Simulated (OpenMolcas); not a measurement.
# Cr²⁺ among point charges: CASSCF levels and susceptibility, part 2 of 2

Aim: the splitting of the states of Cr²⁺ in the field of 4 point charges, its lowest levels with spin-orbit coupling and its magnetic susceptibility.

OpenMolcas 26.06; ANO-RCC-VTZP, DKH2, active space 4 electrons in 5 orbitals (3d), orbitals: per spin and parity. Surroundings: 4 point charges of -3 e arranged as a square (D4h), 1.94 Å from the ion. The active orbitals were held to one l. The steps go on from the part before.

## (6) State interaction with spin-orbit coupling

Contents of a.inp:

```
&RASSI
NrOfJobIphs=3 5 45 50
1 2 3 4 5
1 2 3 4 5 6 7 8 9 10 11 12 13 14 15 16 17 18 19 20 21 22 23 24 25 26 27
28 29 30 31 32 33 34 35 36 37 38 39 40 41 42 43 44 45
1 2 3 4 5 6 7 8 9 10 11 12 13 14 15 16 17 18 19 20 21 22 23 24 25 26 27
28 29 30 31 32 33 34 35 36 37 38 39 40 41 42 43 44 45 46 47 48 49 50
IphNames
JOB001
JOB002
JOB003
EJob
SpinOrbit
DIPRint=1.0
SOCoupling=1000.0
Subsets=2
Property=9
'ANGMOM' 1 'ANGMOM' 2 'ANGMOM' 3 'MLTPL  1' 1 'MLTPL  1' 2 'MLTPL  1' 3
'AMFI' 1 'AMFI' 2 'AMFI' 3
SOProperty=3
'ANGMOM' 1 'ANGMOM' 2 'ANGMOM' 3
```

Launch:

```bash
$ OMP_NUM_THREADS=1 MOLCAS_MEM=1689 MOLCAS_PROJECT=a pymolcas a.inp > a.log
```

What it wrote:

```text
SPIN-FREE ENERGIES:
  (Shifted by EMIN (a.u.) =      -1055.5369605704)

 SF State       Relative EMIN(au)   Rel lowest level(eV)    D:o, cm**(-1)      L_eff

     1             0.0000000000        0.0000000000              0.0000         2.0
     2             0.0344487383        0.9373979233           7560.6241         2.0
     6             0.0756714626        2.0591253978          16607.9664         3.3
     7             0.0756714633        2.0591254150          16607.9665         3.3
     8             0.0863175924        2.3488213474          18944.5218         4.1
     9             0.0923186836        2.5121193579          20261.6091         4.5
    10             0.0987699278        2.6876666541          21677.4935         4.3
    11             0.0987699278        2.6876666541          21677.4935         4.3
    51             0.0999924982        2.7209344896          21945.8167         4.9
    12             0.1002104959        2.7268665098          21993.6616         4.2
    13             0.1027811720        2.7968181713          22557.8598         3.5
    52             0.1092895829        2.9739210534          23986.2909         5.2
    53             0.1092895829        2.9739210534          23986.2909         5.2
     3             0.1197502216        3.2585695320          26282.1357         2.0
     4             0.1197502216        3.2585695320          26282.1357         2.0
    14             0.1214068612        3.3036489921          26645.7261         2.8
    15             0.1236159334        3.3637609099          27130.5614         3.9
    16             0.1239320446        3.3723627335          27199.9398         3.0
    17             0.1239320452        3.3723627509          27199.9399         3.0
     5             0.1252398387        3.4079496230          27486.9674         2.0
    54             0.1255861307        3.4173727089          27562.9697         5.3
    55             0.1310283726        3.5654636567          28757.4038         4.3
    56             0.1325288940        3.6062949234          29086.7302         3.5
    18             0.1326312569        3.6090803586          29109.1962         4.2
    19             0.1326312569        3.6090803586          29109.1962         4.2
    20             0.1329244942        3.6170597522          29173.5544         3.1
    21             0.1341564098        3.6505818844          29443.9286         4.0
    22             0.1419027499        3.8613705372          31144.0537         3.5
    57             0.1487976193        4.0489894911          32657.3026         4.6
    58             0.1487976193        4.0489894911          32657.3026         4.6
    59             0.1523290837        4.1450855323          33432.3695         3.4
    24             0.1572855035        4.2799565871          34520.1779         3.0
    23             0.1572855035        4.2799565871          34520.1779         3.0
    60             0.1589802515        4.3260730293          34892.1321         4.4
    61             0.1643945630        4.4734039500          36080.4361         4.2
    62             0.1679101741        4.5690686015          36852.0236         3.8
    63             0.1679101741        4.5690686015          36852.0236         3.8
    64             0.1679829378        4.5710486028          36867.9933         4.4
    25             0.1710231029        4.6537757105          37535.2325         3.9
    26             0.1711458833        4.6571167346          37562.1796         3.4
Eigenvalues of complex Hamiltonian:
   -----------------------------------
  (Shifted by EMIN (a.u.) =      -1055.5369605704)

 SO State       Relative EMIN(au)   Rel lowest level(eV)    D:o, cm**(-1)     J-value

     1            -0.0000869649        0.0000000000              0.0000         1.5
     2            -0.0000869303        0.0000009417              0.0076         1.5
     3            -0.0000464175        0.0011033507              8.8991         2.2
     4            -0.0000464175        0.0011033508              8.8991         2.2
     5            -0.0000328958        0.0014712941             11.8668         2.3
     6             0.0344026003        0.9385088790           7569.5846         2.4
     7             0.0344121798        0.9387695504           7571.6871         2.2
     8             0.0344121798        0.9387695504           7571.6871         2.2
     9             0.0344408050        0.9395484840           7577.9696         1.5
    10             0.0344408900        0.9395507965           7577.9882         1.5
    11             0.0754355135        2.0550713295          16575.2681         3.2
    12             0.0754523651        2.0555298851          16578.9666         3.2
    13             0.0756271916        2.0602871582          16617.3366         3.3
    14             0.0756419727        2.0606893711          16620.5807         3.4
    15             0.0756419733        2.0606893883          16620.5808         3.4
    16             0.0758652879        2.0667660874          16669.5927         3.2
    17             0.0862379414        2.3490203688          18946.1270         3.9
    18             0.0862379414        2.3490203687          18946.1270         3.9
    19             0.0862680257        2.3498390023          18952.7297         4.0
    20             0.0922120067        2.5115829659          20257.2828         4.2
    21             0.0922120067        2.5115829661          20257.2828         4.2
    22             0.0922895401        2.5136927588          20274.2994         4.3
    23             0.0981265974        2.6725271796          21555.3854         3.7
    24             0.0981815763        2.6740232315          21567.4519         3.7
    25             0.0986949704        2.6879933969          21680.1288         3.8
    26             0.0986949705        2.6879933970          21680.1288         3.8
    27             0.0991968930        2.7016514041          21790.2881         3.8
    28             0.0992540649        2.7032071324          21802.8359         3.5
    29             0.0999514362        2.7221835709          21955.8912         2.7
    30             0.0999514362        2.7221835710          21955.8912         2.7
    31             0.1000984504        2.7261840316          21988.1571         4.9
    32             0.1001382087        2.7272659103          21996.8830         3.1
    33             0.1027487393        2.7983020679          22569.8283         2.3
    34             0.1029186812        2.8029264214          22607.1262         2.3
    35             0.1029186812        2.8029264213          22607.1262         2.3
    36             0.1093226795        2.9771880941          24012.6414         5.1
    37             0.1093226795        2.9771880941          24012.6414         5.1
    38             0.1190768115        3.2426115454          26153.4259         1.9
    39             0.1190768115        3.2426115455          26153.4259         1.9
    40             0.1191844006        3.2455391941          26177.0390         2.2
    41             0.1194472509        3.2526917145          26234.7279         2.7
Weights of the five most important spin-orbit-free states for each spin-orbit state.

 SO State  Total energy (au)           Spin-free states, spin, and weights
 -------------------------------------------------------------------------------------------------------
    1        -0.000087       1 2.0  0.9983    2 2.0  0.0013    6 1.0  0.0001    7 1.0  0.0001   17 1.0  0.0001
    2        -0.000087       1 2.0  0.9983    2 2.0  0.0013    6 1.0  0.0001    7 1.0  0.0001   17 1.0  0.0001
    3        -0.000046       1 2.0  0.9994    2 2.0  0.0003    6 1.0  0.0001   17 1.0  0.0001   21 1.0  0.0000
    4        -0.000046       1 2.0  0.9994    2 2.0  0.0003    7 1.0  0.0001   16 1.0  0.0001   21 1.0  0.0000
    5        -0.000033       1 2.0  0.9997   21 1.0  0.0000   15 1.0  0.0000   17 1.0  0.0000   16 1.0  0.0000
    6         0.034403       2 2.0  0.9994   14 1.0  0.0002    6 1.0  0.0001    7 1.0  0.0001    9 1.0  0.0000
    7         0.034412       2 2.0  0.9990    1 2.0  0.0003   14 1.0  0.0002    7 1.0  0.0002   24 1.0  0.0001
    8         0.034412       2 2.0  0.9990    1 2.0  0.0003   14 1.0  0.0002    6 1.0  0.0002   23 1.0  0.0001
    9         0.034441       2 2.0  0.9980    1 2.0  0.0013    6 1.0  0.0002    7 1.0  0.0002   24 1.0  0.0001
   10         0.034441       2 2.0  0.9980    1 2.0  0.0013    6 1.0  0.0002    7 1.0  0.0002   24 1.0  0.0001
   11         0.075436       6 1.0  0.4993    7 1.0  0.4993   55 0.0  0.0006    2 2.0  0.0002    5 2.0  0.0001
   12         0.075452       6 1.0  0.4996    7 1.0  0.4996   59 0.0  0.0002   54 0.0  0.0002    5 2.0  0.0001
```

These steps: 22 s of run time, 1 thread of Arm Neoverse V2, shared host.

Spin-free states, with their symmetry labels:

```csv
state,degeneracy,E (cm-1),free-ion L (%)
5B1,1,0,D (100)
5B2,1,7561,D (100)
3E,2,16608,F (37)
3A2,1,18945,H (52)
3B1,1,20262,H (64)
3E,2,21677,H (48)
1A1,1,21946,I (57)
3A1,1,21994,G (52)
3A2,1,22558,P (34)
1E,2,23986,I (67)
5E,2,26282,D (100)
3B1,1,26646,F (48)
3B2,1,27131,F (35)
3E,2,27200,F (64)
5A1,1,27487,D (100)
1B1,1,27563,I (71)
1B2,1,28757,I (34)
1A1,1,29087,D (43)
3E,2,29109,H (48)
3A2,1,29174,P (55)
3B2,1,29444,H (49)
3A1,1,31144,G (54)
1E,2,32657,G (50)
1B1,1,33432,F (35)
```

With spin-orbit coupling:

```tsv
E (cm-1)	Degeneracy	Label	2S+1	g
0.0	2		5	0.00 0.00 7.72
8.9	2	E	5	0.00 0.00 3.86
11.9	1	B1	5	
7570	1	B2	5	
7572	2	E	5	0.00 0.00 4.15
7578	2		5	0.00 0.00 8.29
16575	1	B2	3	
16579	1	B1	3	
16617	1	A1	3	
16621	2	E	3	0.00 0.00 1.76
16670	1	A2	3	
18946	2	E	3	0.00 0.00 3.89
18953	1	A1	3	
20257	2	E	3	0.00 0.00 3.69
20274	1	B2	3	
21555	1	B1	3	
21567	1	B2	3	
21680	2	E	3	0.00 0.00 3.19
21790	1	A1	3	
21803	1	A2	3	
21956	2	E	3	0.00 0.00 1.26
21988	1	A1	1	
21997	1	A2	3	
22570	1	A1	3
```

The table of states holds 24 of 76 computed; the rest, higher up, is left out. Principal g values are given for doublets only; a zero marks a field direction without first-order Zeeman splitting.

Powder χT (cm³ K/mol): 2.18 at 2 K, 2.54 at 5 K, 2.78 at 10 K, 2.88 at 20 K, 2.92 at 50 K, 2.93 at 100 K, 2.94 at 150 K, 2.95 at 200 K, 2.95 at 250 K, 2.96 at 300 K.

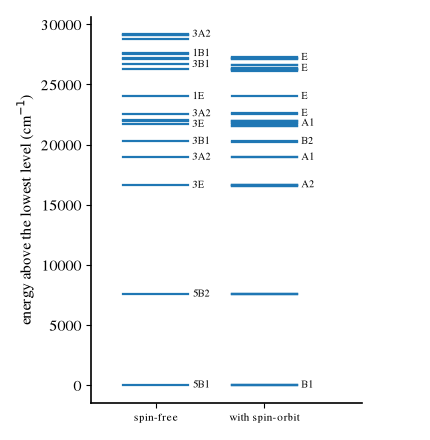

The states in the field without (left) and with (right) spin-orbit coupling.

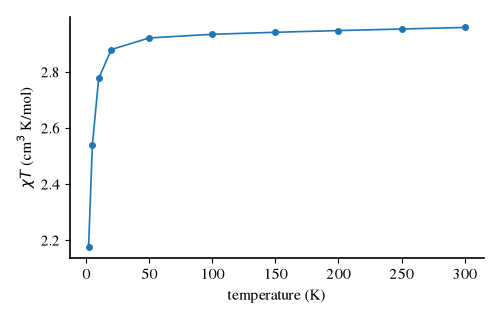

χT against temperature.

Orbitals of the lowest block (energies include the constant potential of the surroundings):

```csv
shell,space,energy (hartree),mean occupation,⟨r²⟩ (bohr²)
1s,inactive,-219.6462,2.000,0.00539
2s,inactive,-24.1986,2.000,0.100
2p,inactive,-19.8365,6.000,0.0824
3s,inactive,-0.9522,2.000,0.928
3p,inactive,0.3376,6.000,1.09
3d,RAS2,,4.000,2.07
```

## (7) Summary of results

This closing draws on all 2 parts.

| quantity | value |
| --- | --- |
| method | CASSCF |
| spin-free ground state | 5B1, 1-fold in its orbital part |
| first state of the same spin within the active space | 5B2 at 7560 cm⁻¹ |
| lowest level | 2-fold, g = 0.00, 0.00, 7.72 |
| next level | 8.9 cm⁻¹ |
| χT at 300 K | 2.96 cm³ K/mol |
| effective moment at 300 K | 4.86 μB |

**Reading.** The spin-free ground state (5B1) comes to 100 % from free-ion D terms and keeps the highest spin of the shell. χT at 300 K is 2.96, against 3.01 cm³ K/mol for the spin alone; near agreement at one temperature doesn't show that the orbital moment is quenched. An active space of the d shell alone favours high spin; real ions in strong fields can be low spin. The field of point charges can differ much from that of real complexes. With metal d orbitals alone active, the gaps between spin states are rough; where two lie within a few thousand cm-1, their order is open. This is an electrostatic model: the charges have no orbitals.
